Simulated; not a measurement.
# C3H10Si2: one molecule under many settings, part 2 of 2

Gaussian basis; the settings change from run to run. Earlier steps stand in the parts before.

## Step 8: PBEsol/aug-cc-pVTZ

Options: density fitting with def2-universal-jkfit, relativity set to scalar.

in.yaml reads:

```yaml
crystal:
  periodic: [false, false, false]
  atoms:
    - {symbol: C, position_ang: [-0.132171, 0.057971, 1.894380]}
    - {symbol: C, position_ang: [-0.390154, -0.193659, 0.609699]}
    - {symbol: Si, position_ang: [-1.994273, 0.417477, -0.132683]}
    - {symbol: C, position_ang: [0.567519, -0.952443, -0.261663]}
    - {symbol: Si, position_ang: [1.769859, 0.207271, -1.140359]}
    - {symbol: H, position_ang: [-0.816292, 0.625592, 2.515676]}
    - {symbol: H, position_ang: [0.776429, -0.298155, 2.376619]}
    - {symbol: H, position_ang: [-2.798786, -0.742110, -0.609000]}
    - {symbol: H, position_ang: [-2.761212, 1.169616, 0.893314]}
    - {symbol: H, position_ang: [-1.744794, 1.293965, -1.309235]}
    - {symbol: H, position_ang: [1.165718, -1.653205, 0.331045]}
    - {symbol: H, position_ang: [0.044115, -1.542193, -1.021630]}
    - {symbol: H, position_ang: [2.625468, 0.882610, -0.129881]}
    - {symbol: H, position_ang: [1.031093, 1.240081, -1.912554]}
    - {symbol: H, position_ang: [2.635781, -0.563519, -2.074328]}
basis:
  gaussian: {orbitals: aug-cc-pVTZ, fitting: {mean_field: def2-universal-jkfit}}
hamiltonian: {xc: {name: PBEsol}, pseudopotentials: {relativity: scalar}}
output: {forces: true}
```

Command:

```sh
$ dft run in.yaml --threads 4 --pin off --events-out ev --progress --plain --max-ram 10444MiB
```

The log of the run:

```text
Functional definition: PBEsol
  name "PBEsol"
  cite "Perdew et al., Phys. Rev. Lett. 100, 136406 (2008) doi:10.1103/PhysRevLett.100.136406"
  cite "Perdew, Burke & Ernzerhof, Phys. Rev. Lett. 77, 3865 (1996) doi:10.1103/PhysRevLett.77.3865"
  parent pbesol
  exchange = pbesol_x
  correlation = pbesol_c
661 factors; integrals over basis functions are off by at most 1.1e0 eV
mean field evaluation 1: about -18987.9408 eV, gradient 7.9e1 eV
mean field evaluation 2: about -18924.8489 eV, gradient 1.6e2 eV
mean field evaluation 4: about -19002.7380 eV, gradient 2.1e1 eV
mean field evaluation 8: about -19003.8032 eV, gradient 3.9e-1 eV
mean field evaluation 16: about -19003.8029 eV, gradient 1.4e-4 eV
mean field -19003.80294920 eV, -698.3768771426 hartree, gradient 7.5e-5 eV, S^2 0.000000; 0 other end points of the search recorded, 0 dependent functions left out
the calculation of the forces begins
reference -19003.80304304 eV, -698.3768805913 hartree; 28, 28 occupied and 440, 440 virtual orbitals, 661 factors
Total energy: -19003.80304304 eV, -698.3768805913 hartree
Relativity: scalar
Atom 0 at    -0.132171     0.057971     1.894380 Å, force     0.002351     0.029211     0.127638 eV/Å
Atom 1 at    -0.390154    -0.193659     0.609699 Å, force     0.066913    -0.119632    -0.360187 eV/Å
Atom 2 at    -1.994273     0.417477    -0.132683 Å, force     0.113714    -0.034223     0.040309 eV/Å
Atom 3 at     0.567519    -0.952443    -0.261663 Å, force    -0.158497     0.219631     0.101664 eV/Å
Atom 4 at     1.769859     0.207271    -1.140359 Å, force    -0.060429    -0.059058     0.034084 eV/Å
Atom 5 at    -0.816292     0.625592     2.515676 Å, force    -0.221006     0.178084     0.186862 eV/Å
Atom 6 at     0.776429    -0.298155     2.376619 Å, force     0.286297    -0.114935     0.134238 eV/Å
Atom 7 at    -2.798786    -0.742110    -0.609000 Å, force    -0.123091    -0.166628    -0.075225 eV/Å
Atom 8 at    -2.761212     1.169616     0.893314 Å, force    -0.115444     0.111787     0.149995 eV/Å
Atom 9 at    -1.744794     1.293965    -1.309235 Å, force     0.028444     0.131873    -0.184070 eV/Å
Atom 10 at     1.165718    -1.653205     0.331045 Å, force     0.172731    -0.179234     0.169707 eV/Å
Atom 11 at     0.044115    -1.542193    -1.021630 Å, force    -0.129932    -0.147182    -0.220113 eV/Å
Atom 12 at     2.625468     0.882610    -0.129881 Å, force     0.119665     0.100791     0.143932 eV/Å
Atom 13 at     1.031093     1.240081    -1.912554 Å, force    -0.109017     0.154410    -0.110763 eV/Å
Atom 14 at     2.635781    -0.563519    -2.074328 Å, force     0.127302    -0.104895    -0.138071 eV/Å
Dipole moment:     0.064569    -0.136285     0.065392 e Å
```

Wall time 7.5 s (4 threads of Intel Xeon Platinum 8488C, shared host); peak memory 1.1 GiB.

Largest force 0.385 eV/Å, dipole 0.79 D.

## Step 9: HSE06/def2-TZVPP

Set apart from the defaults: charge +1, multiplicity 2.

Changes to in.yaml since step 8:

```diff
@@ -19,4 +19,6 @@
 basis:
-  gaussian: {orbitals: aug-cc-pVTZ, fitting: {mean_field: def2-universal-jkfit}}
-hamiltonian: {xc: {name: PBEsol}, pseudopotentials: {relativity: scalar}}
+  gaussian: {orbitals: def2-TZVPP}
+total_charge: 1
+magnetization: {spin_polarized: true, initial_magnetization: 1}
+hamiltonian: {xc: {name: HSE06}}
 output: {forces: true}
```

Same command.

The log of the run:

```text
Functional definition: HSE06
  name "HSE06"
  cite "Heyd, Scuseria & Ernzerhof, J. Chem. Phys. 118, 8207 (2003) doi:10.1063/1.1564060"
  cite "Krukau, Vydrov, Izmaylov & Scuseria, J. Chem. Phys. 125, 224106 (2006) doi:10.1063/1.2404663"
  cite "Heyd & Scuseria, J. Chem. Phys. 120, 7274 (2004) doi:10.1063/1.1668634"
  cite "Ernzerhof & Perdew, J. Chem. Phys. 109, 3313 (1998) doi:10.1063/1.476928"
  cite "Perdew, Burke & Ernzerhof, Phys. Rev. Lett. 77, 3865 (1996) doi:10.1103/PhysRevLett.77.3865"
  parent pbe
  parameter a = 0.25
  parameter omega = 0.11/bohr
  # The whole range is PBE's own exchange, as in plane waves. The composition of these papers is wPBEh.
  exchange = pbe_x - a*pbe_x_sr(omega) + a*exact_x_sr(omega)
  correlation = pbe_c
1712 factors; their error is unknown
149 factors; integrals over basis functions are off by at most 5.9e-7 eV
mean field evaluation 1: about -18990.6408 eV, gradient 5.8e1 eV
mean field evaluation 2: about -18941.5326 eV, gradient 1.1e2 eV
mean field evaluation 4: about -19008.8371 eV, gradient 1.2e1 eV
mean field evaluation 8: about -19009.6202 eV, gradient 9.6e-2 eV
mean field evaluation 16: about -19009.6426 eV, gradient 5.9e-4 eV
mean field -19009.64262356 eV, -698.5914812171 hartree, gradient 5.6e-5 eV, S^2 0.755580; 2 other end points of the search recorded, 0 dependent functions left out
the calculation of the forces begins
reference -19009.64267783 eV, -698.5914832117 hartree; 28, 27 occupied and 289, 290 virtual orbitals, 1712 factors
Total energy: -19009.64267783 eV, -698.5914832117 hartree
Atom 0 at    -0.132171     0.057971     1.894380 Å, force     1.100403     0.470597     3.215742 eV/Å
Atom 1 at    -0.390154    -0.193659     0.609699 Å, force     0.570481    -1.338269    -4.390963 eV/Å
Atom 2 at    -1.994273     0.417477    -0.132683 Å, force    -1.332429     0.553086    -0.453784 eV/Å
Atom 3 at     0.567519    -0.952443    -0.261663 Å, force    -2.143056    -0.651510     1.965051 eV/Å
Atom 4 at     1.769859     0.207271    -1.140359 Å, force     1.349872     1.275052    -0.845782 eV/Å
Atom 5 at    -0.816292     0.625592     2.515676 Å, force    -0.080881    -0.064505     0.057190 eV/Å
Atom 6 at     0.776429    -0.298155     2.376619 Å, force     0.040660     0.074672     0.032045 eV/Å
Atom 7 at    -2.798786    -0.742110    -0.609000 Å, force     0.247141    -0.122939     0.092012 eV/Å
Atom 8 at    -2.761212     1.169616     0.893314 Å, force     0.225467    -0.092464     0.056764 eV/Å
Atom 9 at    -1.744794     1.293965    -1.309235 Å, force     0.268186    -0.076810     0.056054 eV/Å
Atom 10 at     1.165718    -1.653205     0.331045 Å, force     0.371696     0.215457     0.024227 eV/Å
Atom 11 at     0.044115    -1.542193    -1.021630 Å, force     0.042749     0.341514    -0.280965 eV/Å
Atom 12 at     2.625468     0.882610    -0.129881 Å, force    -0.193099    -0.139979     0.086437 eV/Å
Atom 13 at     1.031093     1.240081    -1.912554 Å, force    -0.216587    -0.179349     0.171721 eV/Å
Atom 14 at     2.635781    -0.563519    -2.074328 Å, force    -0.250602    -0.264553     0.214251 eV/Å
Dipole moment:     0.055991    -0.218273     0.485405 e Å
```

Wall time 15 s (4 threads of Intel Xeon Platinum 8488C, shared host); peak memory 1.4 GiB.

Largest force 4.626 eV/Å, ⟨S²⟩ 0.756.

## Step 10: All runs side by side

```tsv
level	charge	multiplicity	geometry	functions	energy (eV)	time
PBE0/cc-pVTZ-DK	0	1	shaken	298	-19044.805	4.3 s
r2SCANh/6-31G*	0	1	relaxed, point charge	103	-19023.821	1.2 s
B3LYP/6-31G	0	1	shaken	73	-19025.666	1.4 s
r2SCAN0/aug-pcseg-2	0	1	relaxed	468	-19026.464	16 s
HSE06/def2-TZVPD	0	1	relaxed	287	-19018.753	8 s
PBE0/STO-3G	0	1	relaxed	43	-18797.476	2.2 s
PBEsol/aug-cc-pVTZ	0	1	relaxed	468	-19003.803	7.5 s
HSE06/def2-TZVPP	1	2	relaxed	317	-19009.643	15 s
```

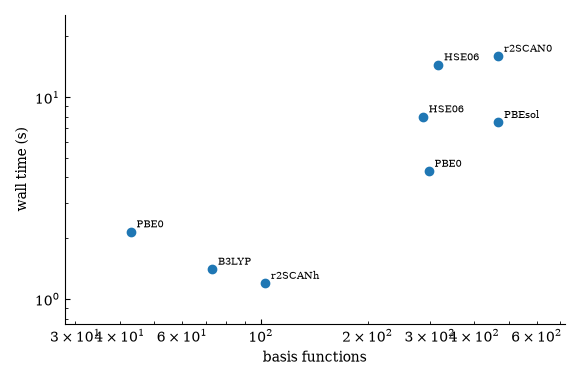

Wall time against the number of basis functions (shared host).

## Step 11: What came out

The summary covers parts 1 to 2.

| quantity | value |
| --- | --- |
| runs | 8 |
| quickest | r2SCANh/6-31G*, 1.2 s |
| slowest | r2SCAN0/aug-pcseg-2, 16 s |
| spread of total energies, same state and geometry | 229.0 eV |
| dipole, same state and geometry | 0.42 to 0.79 D |

**Reading.** Run time spans a factor of 13, from r2SCANh/6-31G* to r2SCAN0/aug-pcseg-2. The jobs differ in tasks and options as well as level. Total energies at one charge and spin differ by 229 eV between levels, so only differences within one level mean anything. Some of these runs are scalar-relativistic and others not, which shifts the totals of all-electron atoms past neon by several eV an atom and more; core potentials, where a basis has them, take the core out of the total altogether. At the PBE0-D4/def2-TZVP geometry and in the same state, the sound runs without point charges leave forces up to 1.12 eV/Å (PBE0/STO-3G), against 25.4 eV/Å where the atoms were moved. At that geometry and state the dipole changes by 90 % between the lowest and highest value.
